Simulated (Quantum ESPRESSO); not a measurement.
# Bands of HfO₂ along high-symmetry lines

HfO₂, orthorhombic, space group Immm (No. 71); a = 3.534 Å, b = 3.592 Å and c = 5.026 Å. These bands were taken from a PBEsol calculation by Quantum ESPRESSO (a plane-wave cutoff of 612 eV and 6 × 6 × 6 k-points). Dots are the computed points. Zero is the top of the valence band.

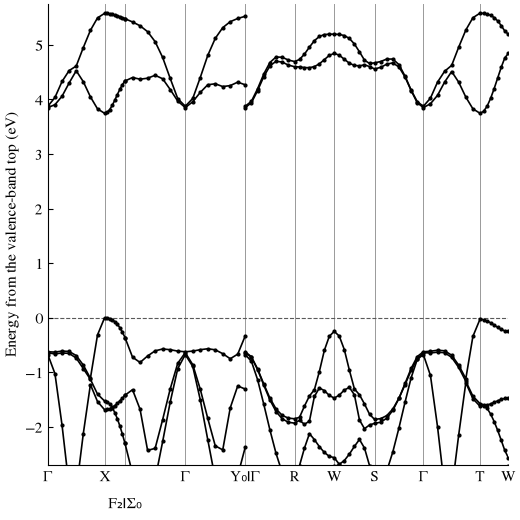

Both band edges lie at X on this path. The gap is 3.75 eV and direct on this path, to within 0.01 eV. Another minimum, at T, lies only 1 meV higher. Gaps from PBEsol tend to fall short of measured ones, often by a third or more. Spin–orbit coupling is left out; with Hf in the crystal it would split and shift some of these bands, gaps included. This is not the usual form of HfO₂, which has the space group P2₁/c.

| point | highest filled (eV) | lowest empty (eV) | difference (eV) |
| --- | --- | --- | --- |
| Γ | −0.62 | 3.85 | 4.47 |
| X | 0.00 | 3.75 | 3.75 |
| F₂ | −0.36 | 4.34 | 4.70 |
| Σ₀ | −0.36 | 4.34 | 4.70 |
| Y₀ | −0.33 | 4.27 | 4.60 |
| R | −1.85 | 4.60 | 6.45 |
| W | −0.25 | 4.85 | 5.09 |
| S | −1.86 | 4.56 | 6.42 |
| T | −0.03 | 3.75 | 3.78 |

Run time: 5 s on 4 MPI ranks of Arm Neoverse V1, shared host (Quantum ESPRESSO's pw.x, bands at fixed density, PBEsol, HfO2, 3 atoms, cutoff 45 Ry). The earlier runs whose files it reads are not counted.

[This study's Quantum ESPRESSO runs used version 7.5.]
